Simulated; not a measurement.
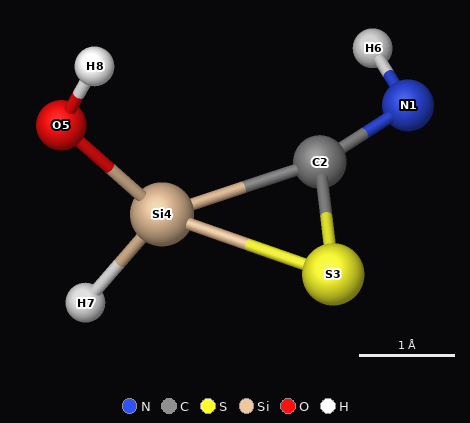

*The structure as given in the input (ball-and-stick view, seen at a tilt; atoms are numbered from 1 in the order of the input).*

# Single-point calculation, with input and output: CH3NOSSi

System: CH3NOSSi, SMILES N=C1S[SiH]1O.
Method: RKS r2SCANh/def2-TZVPP.

The geometry comes from this level: PBE0-D4/def2-TZVP. Figures and captions count atoms from 1; the log counts them from 0 in places.

### What the program printed
```
Functional definition: r2SCANh
  name "r2SCANh"
  cite "Bursch, Neugebauer, Ehlert & Grimme, J. Chem. Phys. 156, 134105 (2022) doi:10.1063/5.0086040"
  cite "Furness, Kaplan, Ning, Perdew & Sun, J. Phys. Chem. Lett. 11, 8208 (2020) doi:10.1021/acs.jpclett.0c02405"
  cite "Furness, Kaplan, Ning, Perdew & Sun, J. Phys. Chem. Lett. 11, 9248 (2020) doi:10.1021/acs.jpclett.0c03077"
  parent r2scan
  parameter a = 0.1
  parameter k0 = 0.174
  parameter k1 = 0.065
  parameter a1 = 4.9479
  exchange = (1 - a)*r2scan_x(k0 = k0, k1 = k1, a1 = a1) + a*exact_x
  correlation = r2scan_c
1235 factors; their error is unknown
mean field evaluation 1: about -23321.9920 eV, gradient 8.1e1 eV
mean field evaluation 2: about -23222.0158 eV, gradient 1.8e2 eV
mean field evaluation 4: about -23334.5782 eV, gradient 1.4e1 eV
mean field evaluation 8: about -23334.9349 eV, gradient 3.2e-1 eV
mean field evaluation 16: about -23334.9334 eV, gradient 6.3e-4 eV
mean field -23334.93340882 eV, -857.5429857881 hartree, gradient 2.4e-5 eV, S^2 0.000000; 0 other end points of the search recorded, 0 dependent functions left out
the calculation of the forces begins
reference -23334.93341893 eV, -857.5429861596 hartree; 27, 27 occupied and 192, 192 virtual orbitals, 1235 factors
Total energy: -23334.93341893 eV, -857.5429861596 hartree
Atom 0 at     0.190863     1.673758     1.393294 Å, force    -0.008064     0.117438     0.050670 eV/Å
Atom 1 at     0.219834     0.565647     0.811552 Å, force     0.046960     0.026857    -0.220480 eV/Å
Atom 2 at    -0.007878    -1.092762     1.554459 Å, force    -0.019496    -0.121990     0.079509 eV/Å
Atom 3 at     0.323030    -0.715292    -0.484637 Å, force     0.006906     0.039268    -0.022117 eV/Å
Atom 4 at    -0.831642    -0.972784    -1.603435 Å, force    -0.078045     0.014697     0.085576 eV/Å
Atom 5 at     0.347304     2.431877     0.729125 Å, force    -0.008167    -0.073731     0.039466 eV/Å
Atom 6 at     1.597601    -1.091483    -1.118195 Å, force    -0.061718     0.012013     0.030105 eV/Å
Atom 7 at    -1.746812    -0.855962    -1.337863 Å, force     0.121624    -0.014554    -0.042730 eV/Å
Dipole moment:    -0.126290    -0.029928    -0.510076 e Å
```

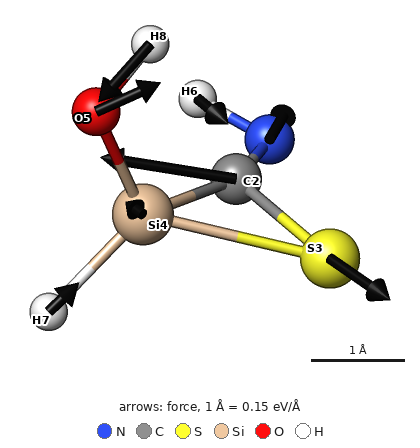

*Forces on the atoms as black arrows (ball-and-stick view, seen at an oblique angle; atoms are numbered from 1 in the order of the input).*

The largest act on C2 (0.23 eV/Å); S3 (0.15 eV/Å); H8 (0.13 eV/Å); N1 (0.13 eV/Å), among others. The geometry is not a stationary point of this energy.

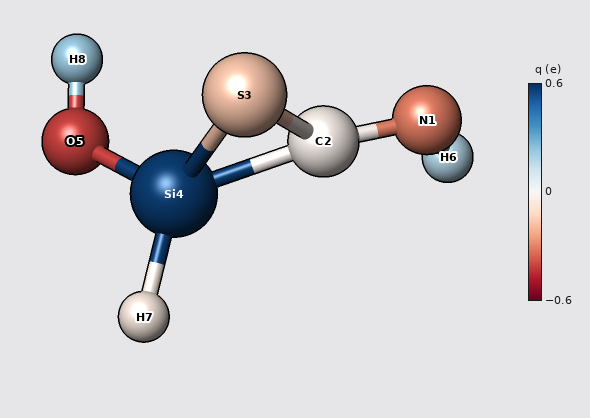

*Mulliken charges, as the colour of each atom (ball-and-stick view, seen at a tilt; atoms are numbered from 1 in the order of the input).*

By element: N −0.31, C −0.03, S −0.17, Si +0.57, O −0.41 and H −0.05 to +0.22 e.

The run was set up as follows.

### The input
```yaml
crystal:
  periodic: [false, false, false]
  atoms:
    - {symbol: N, position_ang: [0.190863, 1.673758, 1.393294]}
    - {symbol: C, position_ang: [0.219834, 0.565647, 0.811552]}
    - {symbol: S, position_ang: [-0.007878, -1.092762, 1.554459]}
    - {symbol: Si, position_ang: [0.323030, -0.715292, -0.484637]}
    - {symbol: O, position_ang: [-0.831642, -0.972784, -1.603435]}
    - {symbol: H, position_ang: [0.347304, 2.431877, 0.729125]}
    - {symbol: H, position_ang: [1.597601, -1.091483, -1.118195]}
    - {symbol: H, position_ang: [-1.746812, -0.855962, -1.337863]}
basis:
  gaussian: {orbitals: def2-TZVPP}
hamiltonian: {xc: {name: r2SCANh}}
output: {forces: true}
```

Command:
```bash
dft run in.yaml --threads 2 --pin off --events-out ev --progress --plain --max-ram 4352MiB
```

### Results in brief

| quantity | value |
| --- | --- |
| outcome | converged |
| total energy | −23334.9334 eV |
| SCF solution under orbital rotations | stable |
| largest force (length of the vector) | 0.227 eV/Å |
| dipole moment | 2.53 D |
| hardware | 2 threads of Arm Neoverse V1, 23 GiB of memory available, shared host |
| wall time | 10 s (CPU time 19 s) |
| peak memory | 0.58 GiB |
